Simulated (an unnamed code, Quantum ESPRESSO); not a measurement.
## TePb (Fm-3m): Raman and infrared activity

Wanted: vibrational spectra of TePb (Fm-3m) from linear and non-linear response.

Program: Quantum ESPRESSO 8.0 development, patched. Level of theory: DFT LDA, scalar-relativistic, plane waves, PseudoDojo norm-conserving pseudopotentials. Results are calculated unless marked as measured.

Experimental background.

For PbTe, rocksalt (melt-grown single-crystal fragment, about 42 um across, 125 K), “Correlated local dipoles in PbTe” (2017, arxiv:1709.02863) gives, by single-crystal x-ray diffraction: lattice constant a (cubic lattice constant a at 125 K) 6.4397 ± 0.0001 Å.

For PbTe, rock salt (bulk crystal, 300 K), “Lattice Properties of PbX (X = S, Se, Te): Experimental Studies and ab initio Calculations Including Spin-Orbit Effects” (2008, arxiv:0808.3152) quotes earlier work: infrared mode (TO at Gamma) 32 cm⁻¹ [soft, strongly temperature-dependent mode (18 cm-1 at 5 K); room-temperature value not …].

This is a report of a sequence of runs, with most program output left out.

In doubt: the program warns that the response may not be converged on this k-mesh (step 10), which bears on the force constants and all frequencies.

## 1. The structure

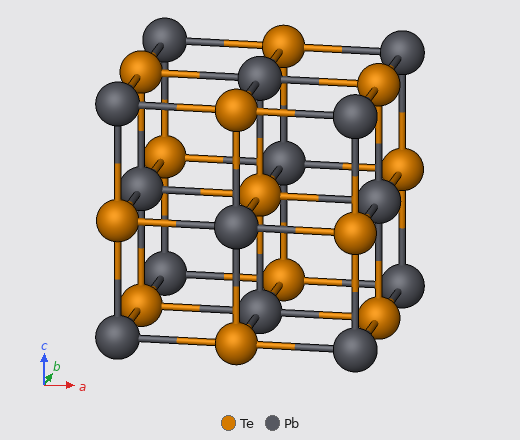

The starting structure, seen slightly off an axis (tellurium orange, lead dark grey). This picture shows the conventional cell, with its axes. Some periodic images of atoms are drawn too.

Coordinates:

```cif
data_structure
_symmetry_space_group_name_H-M 'Fm-3m'
_symmetry_Int_Tables_number 225
_cell_length_a 6.4620
_cell_length_b 6.4620
_cell_length_c 6.4620
_cell_angle_alpha 90.000
_cell_angle_beta 90.000
_cell_angle_gamma 90.000
_cell_volume 269.84
loop_
_atom_site_label
_atom_site_type_symbol
_atom_site_symmetry_multiplicity
_atom_site_Wyckoff_symbol
_atom_site_fract_x
_atom_site_fract_y
_atom_site_fract_z
_atom_site_occupancy
Te1 Te 4 b 0.00000 0.50000 0.00000 1
Pb1 Pb 4 a 0.00000 0.00000 0.00000 1
```

## 2. A first look

A cheap run with smearing and empty bands tells whether the crystal has a gap, which decides between fixed occupations and smearing later on.

The input, probe.in:

```
&CONTROL
  calculation = 'scf'
  prefix      = 'x'
  outdir      = './tmp'
  pseudo_dir  = './pseudo'
  tprnfor     = .true.
  tstress     = .true.
  verbosity   = 'high'
/
&SYSTEM
  ibrav       = 2
  celldm(1)   = 12.21141022
  nat         = 2
  ntyp        = 2
  ecutwfc     = 82.0
  occupations = 'smearing'
  smearing    = 'gaussian'
  degauss     = 0.01
/
&ELECTRONS
  conv_thr         = 1.0d-07
  mixing_beta      = 0.7
  electron_maxstep = 100
/
ATOMIC_SPECIES
 Te    127.6000  Te.upf
 Pb    207.2000  Pb.upf
ATOMIC_POSITIONS crystal
 Te     0.500000000   0.500000000   0.500000000
 Pb     0.000000000   0.000000000   0.000000000
K_POINTS automatic
 6 6 6 0 0 0
```

Command:

```sh
OMP_NUM_THREADS=1 mpirun -n 4 pw.x -nk 4 -in probe.in > probe.out
```

This step gave:

```yaml
volume_per_atom: 33.73 Å³
pressure: -1.708 GPa
gap_on_the_k_mesh: 0.6554 eV
```

A gap of 0.66 eV opens on this mesh, so the crystal is taken as an insulator; the start stands at -1.7 GPa.

## 3. Relaxation

Frequencies change by per cents with a per cent of volume, so the structure is first brought to rest at this level of theory.

The input, relax.in:

```
&CONTROL
  calculation   = 'vc-relax'
  prefix        = 'x'
  outdir        = './tmp'
  pseudo_dir    = './pseudo'
  tprnfor       = .true.
  tstress       = .true.
  forc_conv_thr = 2.0d-05
  etot_conv_thr = 1.0d-07
  nstep         = 40
/
&SYSTEM
  ibrav       = 2
  celldm(1)   = 12.21141022
  nat         = 2
  ntyp        = 2
  ecutwfc     = 82.0
  occupations = 'fixed'
  nbnd        = 17
/
&ELECTRONS
  conv_thr         = 1.0d-11
  mixing_beta      = 0.7
  electron_maxstep = 100
/
&IONS
/
&CELL
  press_conv_thr = 0.2
/
ATOMIC_SPECIES
 Te    127.6000  Te.upf
 Pb    207.2000  Pb.upf
ATOMIC_POSITIONS crystal
 Te     0.500000000   0.500000000   0.500000000
 Pb     0.000000000   0.000000000   0.000000000
K_POINTS automatic
 8 8 8 0 0 0
```

Command:

```sh
OMP_NUM_THREADS=1 mpirun -n 4 pw.x -nk 4 -in relax.in > relax.out
```

Relaxation path:

```csv
step,energy less that of the first step (eV),largest force (eV/Å),pressure (GPa),volume (Å³)
1,0.0000,0.0000,-1.72,67.46
2,-0.0056,0.0000,-1.35,66.87
3,-0.0114,0.0000,-0.77,65.99
4,-0.0140,0.0000,0.04,64.88
5,-0.0140,0.0000,0.00,64.94
6,-0.0140,0.0000,0.00,64.94
7,-0.0138,0.0000,0.00,64.94
```

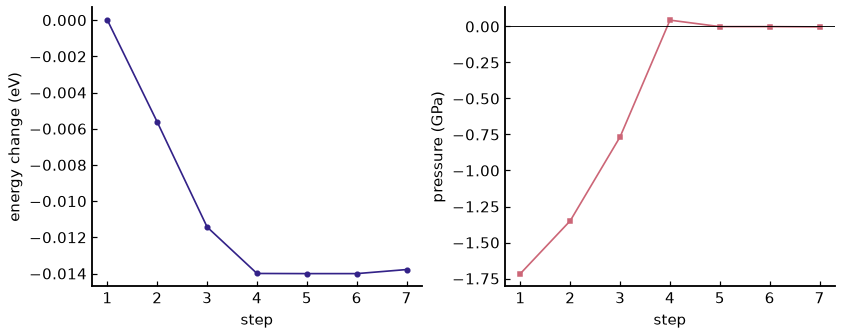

Energy and pressure along the relaxation.

```csv
"conventional cell, symmetrised",before,after,change
a (Å),6.462,6.380,-1.3 %
b (Å),6.462,6.380,-1.3 %
c (Å),6.462,6.380,-1.3 %
volume (Å³/atom),33.73,32.47,-3.7 %
```

Final coordinates:

```
CELL_PARAMETERS angstrom
-3.19020 0.00000 3.19020
0.00000 3.19020 3.19020
-3.19020 3.19020 0.00000
ATOMIC_POSITIONS crystal
Te 0.50000 0.50000 0.50000
Pb 0.00000 0.00000 0.00000
```

The last row of the table of steps is pw.x's closing run on a basis chosen anew for the final cell, so its energy can jump.

This step gave:

```
volume per atom   : 32.47 Å³
pressure          : -0.003000 GPa
gap on the k-mesh : 0.5755 eV
```

The volume changes by -3.7 % from the cell with which this run began.

## 4. Ground state

The response is built on this ground state, so it is converged far tighter than an energy would need. With a gap, occupations are fixed, which also allows the response to an electric field.

The input, scf.in:

```
&CONTROL
  calculation = 'scf'
  prefix      = 'x'
  outdir      = './tmp'
  pseudo_dir  = './pseudo'
  tprnfor     = .true.
  tstress     = .true.
/
&SYSTEM
  ibrav       = 2
  celldm(1)   = 12.05719318
  nat         = 2
  ntyp        = 2
  ecutwfc     = 82.0
  occupations = 'fixed'
  nbnd        = 17
/
&ELECTRONS
  conv_thr         = 1.0d-12
  mixing_beta      = 0.7
  electron_maxstep = 100
/
ATOMIC_SPECIES
 Te    127.6000  Te.upf
 Pb    207.2000  Pb.upf
ATOMIC_POSITIONS crystal
 Te     0.500000000   0.500000000   0.500000000
 Pb     0.000000000   0.000000000   0.000000000
K_POINTS automatic
 8 8 8 0 0 0
```

Command:

```sh
OMP_NUM_THREADS=1 mpirun -n 4 pw.x -nk 4 -in scf.in > scf.out
```

The cell stands at -0.0030 GPa, close enough for phonons.

## 5. Zone-centre response

At q = 0 one unit cell holds all displacements; symmetry groups them into irreducible representations that are solved one by one. The response to a field gives ε∞ and the Born charges, which polar modes need. Third-order response adds the Raman tensors.

The input, ph.in:

```
phonons
&INPUTPH
  prefix = 'x'
  outdir = './tmp'
  fildyn = 'g.dyn'
  tr2_ph = 1.0d-18
  epsil  = .true.
  lraman = .true.
  elop   = .true.
/
0.000000000000 0.000000000000 0.000000000000
```

Command:

```sh
OMP_NUM_THREADS=1 mpirun -n 4 ph.x -nk 4 -in ph.in > ph.out
```

Read from the output:

| Property | Result |
| --- | --- |
| miss of the charge sum rule | 0.05559 e |
| largest acoustic frequency at the zone centre before the sum rule | 1.07 cm⁻¹ |
| highest optical zone-centre mode (no LO-TO term) | 44.87 cm⁻¹ |
| lowest optical zone-centre mode | 44.87 cm⁻¹ |
| mean high-frequency dielectric constant | 34.58 |
| largest Born charge in size (third of the trace) | 5.901 e |

Born charge (rows field, columns displacement), before the sum rule (e), principal values of the symmetric part by kind of site:

| atom | atoms with these values | low | middle | high | mean |
| --- | --- | --- | --- | --- | --- |
| Te1 | 1 | -5.90 | -5.90 | -5.90 | -5.90 |
| Pb2 | 1 | 5.85 | 5.85 | 5.85 | 5.85 |

In full for Te1:

```
-5.90  0.00  0.00
 0.00 -5.90  0.00
 0.00  0.00 -5.90
```

High-frequency dielectric tensor:

```
34.58  0.00  0.00
 0.00 34.58  0.00
 0.00  0.00 34.58
```

The acoustic modes at Γ come out as far as 1.1 cm⁻¹ from zero, where they should vanish, a small numerical error; the Born charges miss their sum rule by 0.056 e, too much: mesh or cutoff is short for the field response.

## 6. Modes with the sum rule

A rigid shift of the crystal must cost nothing, but grids and finite bases break this; the acoustic sum rule is imposed before the matrix is diagonalised again. With Born charges the intensities follow, and the static dielectric tensor.

The input, dynmat.in:

```
&INPUT
  fildyn = 'g.dyn'
  asr    = 'simple'
  fileig = 'dynmat.eig'
  lperm  = .true.
/
```

Command:

```sh
dynmat.x -in dynmat.in > dynmat.out
```

Numbers from this step:

- highest optical zone-centre mode (no LO-TO term): 44.83 cm⁻¹
- lowest optical zone-centre mode: 44.83 cm⁻¹
- mean static dielectric constant: 199.3

Unit eigenvectors of the mass-weighted matrix after the sum rule; no LO-TO term. Modes at Γ, with each element's share of the kinetic energy:

| mode | frequency (cm⁻¹) | symmetry | Te % | Pb % |
| --- | --- | --- | --- | --- |
| 1 | 0.0 | acoustic | 38 | 62 |
| 2 | 0.0 | acoustic | 38 | 62 |
| 3 | 0.0 | acoustic | 38 | 62 |
| 4 | 44.8 | T1u | 62 | 38 |
| 5 | 44.8 | T1u | 62 | 38 |
| 6 | 44.8 | T1u | 62 | 38 |

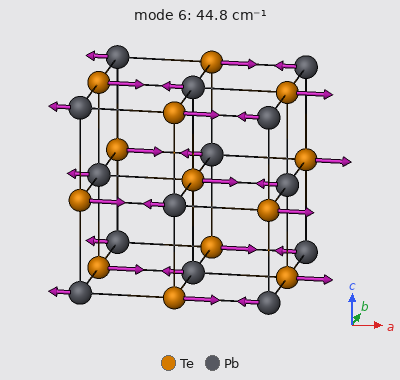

Displacement patterns of mode 6 at Γ; arrows are exaggerated. Some periodic images of atoms are drawn too.

Degenerate modes summed, no LO-TO term. Lines of the infrared spectrum (strongest = 100):

```
position (cm⁻¹)  lines merged  label  IR intensity, relative
             45             3    T1u                     100
```

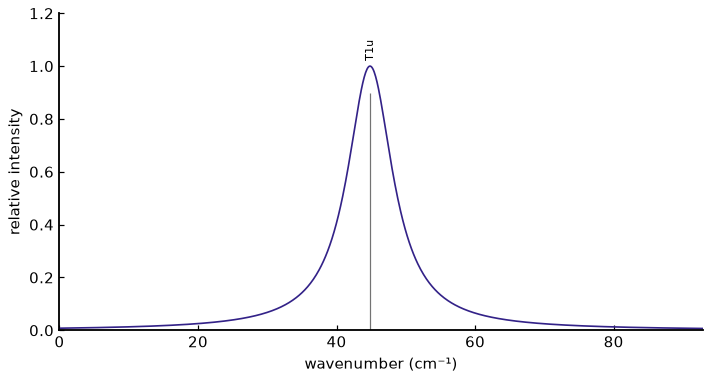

The infrared spectrum, broadened with Lorentzians of width 8 cm⁻¹; bars mark the lines.

Static dielectric tensor (ions relaxed, fixed cell):

```
199.3   0.0   0.0
  0.0 199.3   0.0
  0.0   0.0 199.3
```

The rule moves no optical mode by more than 0.1 cm⁻¹.

## 7. Sum rules set otherwise (asr no)

Without the rule the raw error of the acoustic modes shows.

The input, dynmat.in:

```
&INPUT
  fildyn = 'g.dyn'
  asr    = 'no'
  fileig = 'dynmat.eig'
  lperm  = .true.
/
```

Command:

```sh
dynmat.x -in dynmat.in > dynmat.out
```

This step gave:

| Item | Value |
| --- | --- |
| highest optical zone-centre mode (no LO-TO term) | 44.87 cm⁻¹ |
| lowest optical zone-centre mode | 44.87 cm⁻¹ |

Zone-centre frequencies as printed; negative means imaginary. Modes:

```
mode  frequency (cm⁻¹)
   1              1.07
   2              1.07
   3              1.07
   4             44.87
   5             44.87
   6             44.87
```

Against the first rule no mode moves by more than 1.1 cm⁻¹.

## 8. Sum rules set otherwise: a sum rule for molecules or wires on a crystal

This rule also removes rotations, which suits wires and not a crystal; it is tried to see the harm.

The input, dynmat.in:

```
&INPUT
  fildyn = 'g.dyn'
  asr    = 'one-dim'
  fileig = 'dynmat.eig'
  lperm  = .true.
/
```

Command:

```sh
dynmat.x -in dynmat.in > dynmat.out
```

The run ended normally, but on settings that are not sound.

The fault: a sum rule for molecules or wires on a crystal; here no optical mode moves by more than 0.1 cm⁻¹.

Zone-centre frequencies as printed; negative means imaginary. Modes:

| mode | frequency (cm⁻¹) |
| --- | --- |
| 1 | 0 |
| 2 | 0 |
| 3 | 0 |
| 4 | 44.85 |
| 5 | 44.85 |
| 6 | 44.85 |

## 9. Modes along a direction of q (1 0 0)

A longitudinal polar mode sets up a macroscopic field that stiffens it; the term hangs on the direction from which q goes to zero.

The input, dynmat.in:

```
&INPUT
  fildyn = 'g.dyn'
  asr    = 'simple'
  fileig = 'dynmat.eig'
  q(1)   = 1.0
  q(2)   = 0.0
  q(3)   = 0.0
/
```

Command:

```sh
dynmat.x -in dynmat.in > dynmat.out
```

Read from the output:

```yaml
highest_mode_moved_by_the_lo_to_term: 107.6 cm⁻¹
```

Zone-centre frequencies as printed; negative means imaginary. Modes:

| mode | frequency (cm⁻¹) |
| --- | --- |
| 1 | 0 |
| 2 | 0 |
| 3 | 0 |
| 4 | 44.83 |
| 5 | 44.83 |
| 6 | 107.6 |

The field moves one mode, from 45 to 108 cm⁻¹; the others stay.

## 10. The same in the unnamed code

The same cell goes through another code at the same cutoff. The files are of one family, but the unnamed code's library holds files of its own making for some heavy elements, so those for Pb and Te may differ. Its k mesh is centred on Γ.

This step: DFT LDA, scalar-relativistic, plane waves, norm-conserving pseudopotentials of its library (PseudoDojo's, some remade) (unnamed code).

The input, input.yaml:

```yaml
crystal:
  lattice:
    - [-3.1901959279, 0.0, 3.1901959279]
    - [0.0, 3.1901959279, 3.1901959279]
    - [-3.1901959279, 3.1901959279, 0.0]
  atoms:
    - { symbol: Te, position: [0.5, 0.5, 0.5] }
    - { symbol: Pb, position: [0.0, 0.0, 0.0] }
kpoints:
  mp_grid: { grid: [8, 8, 8] }
hamiltonian:
  xc: lda
  pseudopotentials: { kind: nc, accuracy: standard }
scf:
  occupations: { method: fixed }
output:
  eigenvalues: true
basis:
  ecutwfc: 1115.667
phonons:
  method: dfpt
  dielectric: true
  rigid_motions: translations
  raman: true
```

Command:

```sh
dft run input.yaml --threads 4 --pin off --max-ram 8192MiB --backend cpu --events-out ev --progress --plain --runs-dir out
```

Elapsed: 8.6 min, on 4 threads; peak memory 2.5 GiB; 34 min of CPU time.

This step gave:

| Property | Result |
| --- | --- |
| gap on the k-mesh | 0.5800 eV |
| sum-rule residual before enforcement | 4.42e-4 eV/Å² |
| miss of the charge sum rule | 0.001111 e |
| estimated error of the dielectric tensor | 0.1544 |
| estimated error of the Born charges | 0.05284 e |
| highest optical zone-centre mode (no LO-TO term) | 44.34 cm⁻¹ |
| lowest optical zone-centre mode | 44.34 cm⁻¹ |
| mean high-frequency dielectric constant | 32.62 |
| largest Born charge in size (third of the trace) | 6.019 e |
| mean static dielectric constant | 209.4 |
| highest mode moved by the LO-TO term | 112.4 cm⁻¹ |

Transverse modes. Lines of the infrared spectrum (strongest = 100):

| position (cm⁻¹) | label | IR intensity ((D/Å)²/amu), degenerate modes summed, relative |
| --- | --- | --- |
| 44 | T1u | 100 |

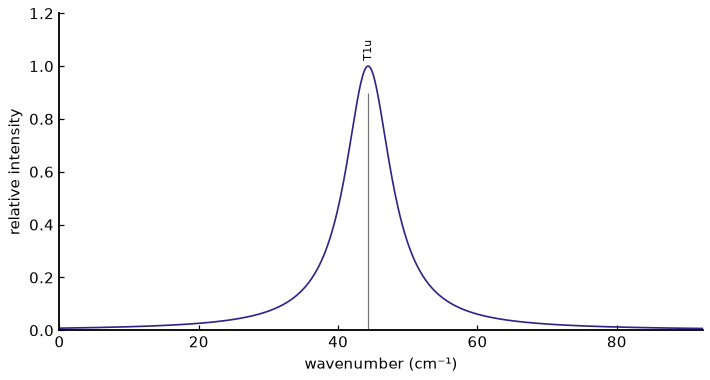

The infrared spectrum, broadened with Lorentzians of width 8 cm⁻¹; bars mark the lines.

The log warns that the force constants on this k mesh are to be taken as unconverged.

## 11. Side by side: QE PseudoDojo and the unnamed code, library NC

Numbers from this step:

```
root-mean-square difference : 0.49 cm⁻¹
largest difference          : 0.49 cm⁻¹
```

Frequencies side by side, by row:

| q (reciprocal lattice) | mode | QE PseudoDojo (cm⁻¹) | unnamed code, library NC (cm⁻¹) |
| --- | --- | --- | --- |
| 0 0 0 | 1 | 0 | 0 |
| 0 0 0 | 2 | 0 | 0 |
| 0 0 0 | 3 | 0 | 0 |
| 0 0 0 | 4 | 44.83 | 44.34 |
| 0 0 0 | 5 | 44.83 | 44.34 |
| 0 0 0 | 6 | 44.83 | 44.34 |

The two runs side by side. Further quantities:

```
                                                                               quantity  QE PseudoDojo  unnamed, library NC
                                                                                mean ε∞          34.58               32.62
largest Born charge in size (e; the first before, the second after the charge sum rule)          5.901               6.019
                                                       summed IR intensity ((D/Å)²/amu)          30.24               31.76
```

At the zone centre the largest difference (acoustic modes at Γ apart) is 1 % of the highest mode; ε∞ differs by 6.0 %.

## 12. Summary of results

* space group after relaxation: Fm-3m
* volume per atom: 32.5 Å³
* gap on the k-mesh: 0.575 eV
* highest optical zone-centre mode (no LO-TO term): 44.8 cm⁻¹
* highest mode moved by the LO-TO term (probably not converged in the k mesh): 107.6 cm⁻¹
* mean high-frequency dielectric constant (probably not converged in the k mesh): 34.6
* largest Born charge in size (third of the trace) (probably not converged in the k mesh): 5.90 e
* mean static dielectric constant (probably not converged in the k mesh): 199.3
* imaginary optical modes at the zone centre (no q mesh in this session): none
* largest difference from the unnamed code, library NC: 0.49 cm⁻¹

**Reading.** No mode is Raman active in this structure; the strongest infrared line lies at 45 cm⁻¹. At the LDA level the optical modes of TePb (Fm-3m) at the zone centre (no LO-TO term) lie at 45 cm⁻¹. Along the directions run, the highest mode that the macroscopic field moves lies at 108 cm⁻¹. Lattice motion raises the mean dielectric constant from 34.58 to 199.3. The Born charges miss their sum rule by 0.056 e, a sign that the k mesh or the cutoff is short for the field response. ε∞, the Born charges and what follows from them are probably not converged in the k mesh. The Lyddane-Sachs-Teller relation holds: (ωLO/ωTO)² is 5.76 and ε₀/ε∞ is 5.76. QE PseudoDojo and the unnamed code, library NC agree to 0.49 cm⁻¹ (1 % of the highest mode compared) on all solved modes but the acoustic ones at Γ, without the LO-TO term. The highest LO mode, which hangs on the field response, is 108 against 112 cm⁻¹. The mean ε∞ is 34.58 against 32.62: the first is summed on the ground state's k mesh, while the unnamed code refines the mesh of its field response, and the potentials differ. These are harmonic frequencies at zero temperature: anharmonic shifts and linewidths and thermal expansion are left out. Spin-orbit coupling is left out, which can matter for the heavy elements here. The total energies of the two programs lie far apart, so at least one potential file in the unnamed code's library differs from the published one read by the first program. The unnamed code's log warns that force constants on this k mesh are to be taken as unconverged, an error that the frequencies of both programs share. The build is a development version in which the Raman tensors of release 7.5 are mended; dynmat.x leaves out the electro-optic term of LO lines.

Calculation against experiment:

| quantity | measured | LDA PseudoDojo norm-conserving, Quantum ESPRESSO |
| --- | --- | --- |
| lattice constant a (Å) | 6.4397 | 6.380 (-0.9 %) |
| infrared mode, TO at Gamma (cm⁻¹) | 32 | 45 (+40.0 %) |

Measured values from arxiv:1709.02863 (2017) and arxiv:0808.3152 (2008).

Verdict: The lattice constant a is off by -0.9 %: fair agreement. The infrared mode is off by +40.0 %. The grades are ours: good and fair within 0.7 and 1.5 % for the lattice constant a and 3 and 7 % for the infrared mode. For lattice constants and infrared mode the calculation has a static lattice, without zero-point motion or thermal expansion (measured at up to 300 K). Limits of convergence are named above.

[Host names and launcher messages were left out of these logs when they were recorded.]

[Logs are printed without paths, hosts, clocks, repeated set-up lines and the standing remarks that a program may print on its own settings, such as how far it seeks lower states.]

[Hosts, paths, dates, database ids (printed as entryN), source tags and the programs' standing remarks are cut or masked in the printed files.]
